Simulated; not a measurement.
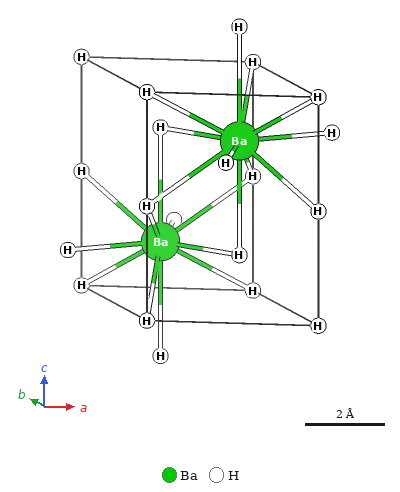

The structure (ball-and-stick view of the cell of the calculation, seen slightly off an axis; bonded neighbours outside the cell are drawn too). An atom can appear more than once, as a periodic image.

Band-structure calculation of BaH₂ (part 1 of 2)

System: BaH₂ (P6₃/mmc, 6 atoms in the cell).
Method: DFT, PBE with spin-orbit coupling, plane waves, PAW.

The structure derives from a Materials Project entry. The geometry comes from this level: r2SCAN.

The input
```yaml
crystal:
  lattice:
    - [4.4365235614, 0.0, 0.0]
    - [-2.2182617807, 3.8421421087, 0.0]
    - [0.0, 0.0, 6.0026471254]
  atoms:
    - { symbol: Ba, position: [0.6666666667, 0.3333333333, 0.75] }
    - { symbol: Ba, position: [0.3333333333, 0.6666666667, 0.25] }
    - { symbol: H, position: [0.3333333333, 0.6666666667, 0.75] }
    - { symbol: H, position: [0.6666666667, 0.3333333333, 0.25] }
    - { symbol: H, position: [0.0, 0.0, 0.5] }
    - { symbol: H, position: [0.0, 0.0, 0.0] }
kpoints:
  mp_grid: { grid: [6, 6, 4] }
  band_path:
    path:
      - [0.0, 0.0, 0.0]
      - [0.5, 0.0, 0.0]
      - [0.3333333333, 0.3333333333, 0.0]
      - [0.0, 0.0, 0.5]
      - [0.5, 0.0, 0.5]
      - [0.3333333333, 0.3333333333, 0.5]
      - [0.0, 0.0, 0.25]
    npoints: 1
hamiltonian:
  xc: pbe
scf:
  occupations: { method: fixed }
  n_extra_bands: 10
magnetization:
  noncollinear: true
  spin_orbit: true
output:
  forces: true
  stress: true
  eigenvalues: true
  write_density: true
  write_potential: true
  elf: true
  volumetric_format: npy
```

Hardware: 4 threads of Arm Neoverse V2, 24 GiB of memory available, shared host.

Run as:
```bash
dft run input.yaml --threads 4 --pin off --max-ram 5529MiB --backend cpu --events-out ev --progress --plain --runs-dir out
```

What the program printed
```
scf.n_extra_bands = 10 over 24 filled bands (N_el = 24.0): the run solves 34 bands
Engine: dft, aarch64-unknown-linux-gnu
Pseudopotentials: kind: paw_fr
Pseudopotential: Ba, paw_fr, valence charge 10, recommended cutoff 420 eV (normal), Ba.paw#standard-fr
Pseudopotential: H, paw_fr, valence charge 1, recommended cutoff 420 eV (normal), H.paw#standard-fr
Functional definition: PBE
  parameter kappa = 0.804
  parameter beta = 0.06672455060314922
  exchange = pbe_x(kappa = kappa, mu = beta*pi^2/3)
  correlation = pbe_c(beta = beta)
non-collinear run that drives no moment, with spin-orbit: no starting moment large enough to seed its density (crystal.atoms[].spin), no starting occupations that ask for one, no magnetisation constraint and no magnetic field, so the semilocal B_xc is pinned to zero
Crystal: 6 atoms, lattice volume = 102.320 Å³
Basis set: ecut = 420 eV, 2019 PW (Γ), exchange–correlation on 60×60×90 points (8 copies of the dense FFT grid, shifted against one another)
Bands: 34, of which v1, the nominal top of the filled ones, is band 24 counted from 1 (23 counted from 0)
Symmetry: 24 space group operations + 24 with time reversal
Magnetic group: BNS 194.264 (UNI 1494), of the structure as read, at distance tolerance 4.7e-5 Å
k-points: 21 of 144
Projection manifold: j_resolved (fully-relativistic pseudo-atomic orbitals)
Non-local potential: Ba, projectors of the file, l = 0: 3, l = 1: 4, l = 2: 4, l = 3: 4
Non-local potential: H, projectors of the file, l = 0: 2, l = 1: 2
PAW form: soft (Blöchl's): semilocal exchange-correlation on the pseudo side does not see the compensation charge
PAW one-centre angular grid: Ba, 194 points (default); XC on 64 Gauss nodes
PAW one-centre angular grid: H, 110 points (default); XC on 64 Gauss nodes
Initial density: superposition of atomic densities (chi_scale 0.1, normalization cell, long waves kept (reshape's long-wave potential 0.00 eV rms))
Initial wavefunctions: pseudopotential atomic-orbital guess
Functional: x = pbe(κ = 0.804, μ = 0.2195149727645171), c = pbe(β = 0.06672455060314922)
SCF iter   1: F=—  HF=-11975.881569 eV  |F-HF|=—  |Δ(HF+E_count)|=         —  Δρ=4.89e-2  dr2=2.82e0  dr2_m=0.00e0 (ungated)  ethr=3.10e-3  |M|=0.00e0 ∫|m|=0.00e0 μB  |m|>n=0.0e0 m-floor=0.0e0 τ_xc=0.0e0  β_m=0.30  ⟨swp⟩=8.3  Hψ=1705  notcnv=0  defer=122
preconditioner: auto → Resta (q_TF=auto, 2.143 Å⁻¹)  ε∞=2.8  [insulator: Δε(μ)=2.785 eV  Ē_g=12.177 eV  n_scr=22 (ndim 8)  ℏωp=16.4 eV  f_vac=0.000  ε∞_Penn≈2.8]
spin=Noncollinear: Resta preconditioning applied to the charge; magnetization (m_x, m_y, m_z) channels mix plain (no charge-response kernel on spin).
SCF iter   2: F=—  HF=-11975.345271 eV  |F-HF|=—  |Δ(HF+E_count)|=   5.36e-1  Δρ=3.11e-2  dr2=1.21e0  dr2_m=0.00e0 (ungated)  ethr=3.10e-3  |M|=0.00e0 ∫|m|=0.00e0 μB  |m|>n=0.0e0 m-floor=0.0e0 τ_xc=0.0e0  β_m=0.58  ⟨swp⟩=2.4  Hψ=587  notcnv=0  defer=110
SCF iter   3: F=—  HF=-11975.006794 eV  |F-HF|=—  |Δ(HF+E_count)|=   3.38e-1  Δρ=4.26e-3  dr2=9.47e-3  dr2_m=0.00e0 (ungated)  ethr=3.10e-3  |M|=0.00e0 ∫|m|=0.00e0 μB  |m|>n=0.0e0 m-floor=0.0e0 τ_xc=0.0e0  β_m=0.79  ⟨swp⟩=3.1  Hψ=507  notcnv=0  defer=116
SCF iter   4: F=—  HF=-11975.018817 eV  |F-HF|=—  |Δ(HF+E_count)|=   1.20e-2  Δρ=7.70e-4  dr2=7.08e-4  dr2_m=0.00e0 (ungated)  ethr=3.94e-5  |M|=0.00e0 ∫|m|=0.00e0 μB  |m|>n=0.0e0 m-floor=0.0e0 τ_xc=0.0e0  β_m=0.89  ⟨swp⟩=3.0  Hψ=638  notcnv=0  defer=138
SCF iter   5: F=—  HF=-11975.019265 eV  |F-HF|=—  |Δ(HF+E_count)|=   4.48e-4  Δρ=7.32e-5  dr2=2.59e-6  dr2_m=0.00e0 (ungated)  ethr=2.95e-6  |M|=0.00e0 ∫|m|=0.00e0 μB  |m|>n=0.0e0 m-floor=0.0e0 τ_xc=0.0e0  β_m=0.93  ⟨swp⟩=3.6  Hψ=566  notcnv=0  defer=124
SCF iter   6: F=—  HF=-11975.019317 eV  |F-HF|=—  |Δ(HF+E_count)|=   5.25e-5  Δρ=1.46e-5  dr2=2.11e-7  dr2_m=0.00e0 (ungated)  ethr=4.17e-10  |M|=0.00e0 ∫|m|=0.00e0 μB  |m|>n=0.0e0 m-floor=0.0e0 τ_xc=0.0e0  β_m=0.95  ⟨swp⟩=22.1  Hψ=4233  notcnv=0
SCF iter   7: F=-11975.019318 eV  HF=-11975.019318 eV  |F-HF|=8.89e-9  |Δ(HF+E_count)|=   3.06e-7  Δρ=2.60e-6  dr2=5.57e-9  dr2_m=0.00e0 (ungated)  ethr=4.17e-10  |M|=0.00e0 ∫|m|=0.00e0 μB  |m|>n=0.0e0 m-floor=0.0e0 τ_xc=0.0e0  ⟨swp⟩=8.7  Hψ=2295  notcnv=0
SCF 1 converged in 7 iterations: F = -11975.019318 eV  dr2 = 5.57e-9
  greatest PAW one-centre occupation: 0.955 electrons in one spin orbital (limit 2), on the Ba atom at site 1 (counted from 0), in its partial waves of l = 0
NSCF: frozen V_eff on 7 k-points
SCF converged after 7 iterations
Magnetization: |M| = 0.0000 μB,  M = (+0.0000, +0.0000, +0.0000) μB
Absolute magnetization: 0.0000 μB (∫|m|)
  site 0: m = (+0.0000, +0.0000, +0.0000) μB, |m| = 0.0000 μB  (R = 1.06 Å)
  site 1: m = (+0.0000, +0.0000, +0.0000) μB, |m| = 0.0000 μB  (R = 1.06 Å)
  site 2: m = (+0.0000, +0.0000, +0.0000) μB, |m| = 0.0000 μB  (R = 1.06 Å)
  site 3: m = (+0.0000, +0.0000, +0.0000) μB, |m| = 0.0000 μB  (R = 1.06 Å)
  site 4: m = (+0.0000, +0.0000, +0.0000) μB, |m| = 0.0000 μB  (R = 1.22 Å)
  site 5: m = (+0.0000, +0.0000, +0.0000) μB, |m| = 0.0000 μB  (R = 1.22 Å)
Free energy (F): -11975.019318 eV
Harris-Foulkes:  -11975.019318 eV  (|F-HF|=8.89e-9)
Internal energy: -11975.019318 eV  (E = F + TS)
E sigma→0 (E₀):  -11975.019318 eV
Fermi energy:    6.264142 eV
--- Per-component energies (eV) ---
  E_band       = -116.038521
  E_kinetic    = 390.640469
  E_local      = -585.439464  (includes V_loc(G=0)·N_el)
  E_nonlocal   = 118.972487
  E_hartree    = 176.565107
  E_xc         = -373.258576
  E_vxc        = -319.097539  (∫ρ·V_xc dr)
  E_paw        = -10462.504896  (= ΣΔE_a)
  E_vpaw       = -74.239829  (= ΣTr[D̂ρ^β])
  E_aug_tail   = -0.004634  (compensation charges beyond the density's cutoff)
  E_ewald      = -1239.989809
  E_smearing   = -0.000000  (= −TS)
  E_closure    = 0.000000  (closes the sum)
  Σ components = -11975.019318   (vs F -11975.019318, Δ=0.00e0)
--- Forces (eV/Å), atoms counted from 1 ---
  atom   1  Ba    -0.00000000    -0.00000000     0.00000000
  atom   2  Ba    -0.00000000     0.00000000     0.00000000
  atom   3  H     -0.00000000    -0.00000000     0.00000000
  atom   4  H      0.00000000     0.00000000     0.00000000
  atom   5  H     -0.00000000    -0.00000000     0.00000000
  atom   6  H     -0.00000000     0.00000000    -0.00000000
  max |Σ_I F_I| component: 1.59e-17 eV/Å
--- Stress (GPa, compression-positive) ---
        0.053128       0.000000       0.000000
        0.000000       0.053128      -0.000000
        0.000000      -0.000000       0.138271
  P = ⅓ Tr σ = 0.0815 GPa (0.815 kbar)
--- Band table (eV; the first three rows and the last of 21) ---
  k-point 0: bands = ["-20.5646", "-20.5646", "-20.3744", "-20.3744", "-7.3500", "-7.3500", "-6.8134", "-6.8134", "-5.5345", "-5.5345", "-4.9956", "-4.9956", "-4.7119", "-4.7119", "-4.6685", "-4.6685", "2.1178", "2.1178", "3.4149", "3.4149", "5.8996", "5.8996", "6.2641", "6.2641", "9.2266", "9.2266", "9.3014", "9.3014", "10.2131", "10.2131", "10.2203", "10.2203", "10.3295", "10.3295"]
  k-point 1: bands = ["-20.5373", "-20.5373", "-20.4028", "-20.4028", "-7.2690", "-7.2690", "-6.8887", "-6.8887", "-5.4396", "-5.4396", "-4.9550", "-4.9550", "-4.8372", "-4.8372", "-4.7545", "-4.7545", "2.4695", "2.4695", "3.4709", "3.4709", "5.7257", "5.7257", "6.2118", "6.2118", "9.0166", "9.0166", "9.0701", "9.0701", "9.6896", "9.6896", "9.7409", "9.7409", "10.3423", "10.3423"]
  k-point 2: bands = ["-20.4707", "-20.4707", "-20.4707", "-20.4707", "-7.0759", "-7.0759", "-7.0759", "-7.0759", "-5.1739", "-5.1739", "-5.1739", "-5.1739", "-4.8557", "-4.8557", "-4.8557", "-4.8557", "3.1712", "3.1712", "3.1712", "3.1712", "5.8445", "5.8445", "5.8445", "5.8445", "9.1083", "9.1083", "9.1083", "9.1083", "9.1557", "9.1557", "9.1557", "9.1557", "10.4403", "10.4403"]
  k-point 20: bands = ["-20.4298", "-20.4298", "-20.4298", "-20.4298", "-7.3054", "-7.3054", "-7.2228", "-7.2228", "-5.6478", "-5.6478", "-5.2167", "-5.2167", "-5.1637", "-5.1637", "-4.8264", "-4.8264", "4.5792", "4.5792", "4.6965", "4.6965", "4.7797", "4.7797", "4.9424", "4.9424", "8.0543", "8.0543", "8.0757", "8.0757", "10.8111", "10.8111", "10.8916", "10.8916", "11.3820", "11.3820"]
```

File rho_z.tsv
```
# z_ang	rho[e/angstrom^3]	m_x[e/angstrom^3]	m_y[e/angstrom^3]	m_z[e/angstrom^3]	m_norm[e/angstrom^3]
# format = dft-planar-average/11
# lattice	4.436523561	0.000000000	0.000000000
# lattice	-2.218261781	3.842142109	0.000000000
# lattice	0.000000000	0.000000000	6.002647125
# sites	6
# site	56	2.218261781	1.280714036	4.501985344
# site	56	0.000000000	2.561428072	1.500661781
# site	1	0.000000000	2.561428072	4.501985344
# site	1	2.218261781	1.280714036	1.500661781
# site	1	0.000000000	0.000000000	3.001323563
# site	1	0.000000000	0.000000000	0.000000000
0.000000	1.197054e-1	0.000000e0	0.000000e0	0.000000e0	0.000000e0
0.133392	1.183788e-1	0.000000e0	0.000000e0	0.000000e0	0.000000e0
0.266784	1.194189e-1	0.000000e0	0.000000e0	0.000000e0	0.000000e0
0.400176	1.307014e-1	0.000000e0	0.000000e0	0.000000e0	0.000000e0
0.533569	1.565363e-1	0.000000e0	0.000000e0	0.000000e0	0.000000e0
0.666961	1.965594e-1	0.000000e0	0.000000e0	0.000000e0	0.000000e0
0.800353	2.444378e-1	0.000000e0	0.000000e0	0.000000e0	0.000000e0
0.933745	2.900986e-1	0.000000e0	0.000000e0	0.000000e0	0.000000e0
1.067137	3.257118e-1	0.000000e0	0.000000e0	0.000000e0	0.000000e0
1.200529	3.500529e-1	0.000000e0	0.000000e0	0.000000e0	0.000000e0
1.333922	3.662740e-1	0.000000e0	0.000000e0	0.000000e0	0.000000e0
1.467314	3.746149e-1	0.000000e0	0.000000e0	0.000000e0	0.000000e0
1.600706	3.716669e-1	0.000000e0	0.000000e0	0.000000e0	0.000000e0
1.734098	3.590068e-1	0.000000e0	0.000000e0	0.000000e0	0.000000e0
1.867490	3.391253e-1	0.000000e0	0.000000e0	0.000000e0	0.000000e0
2.000882	3.093992e-1	0.000000e0	0.000000e0	0.000000e0	0.000000e0
2.134275	2.681673e-1	0.000000e0	0.000000e0	0.000000e0	0.000000e0
2.267667	2.201161e-1	0.000000e0	0.000000e0	0.000000e0	0.000000e0
2.401059	1.750338e-1	0.000000e0	0.000000e0	0.000000e0	0.000000e0
2.534451	1.416891e-1	0.000000e0	0.000000e0	0.000000e0	0.000000e0
2.667843	1.234187e-1	0.000000e0	0.000000e0	0.000000e0	0.000000e0
2.801235	1.180483e-1	0.000000e0	0.000000e0	0.000000e0	0.000000e0
2.934627	1.192699e-1	0.000000e0	0.000000e0	0.000000e0	0.000000e0
3.068020	1.192699e-1	0.000000e0	0.000000e0	0.000000e0	0.000000e0
3.201412	1.180483e-1	0.000000e0	0.000000e0	0.000000e0	0.000000e0
3.334804	1.234187e-1	0.000000e0	0.000000e0	0.000000e0	0.000000e0
3.468196	1.416891e-1	0.000000e0	0.000000e0	0.000000e0	0.000000e0
```

The run behind this (6 atoms in its input) took 7.2 s (wall time) on 4 threads of Arm Neoverse V2. The machine was shared, so the time is rough. The program was a development build.
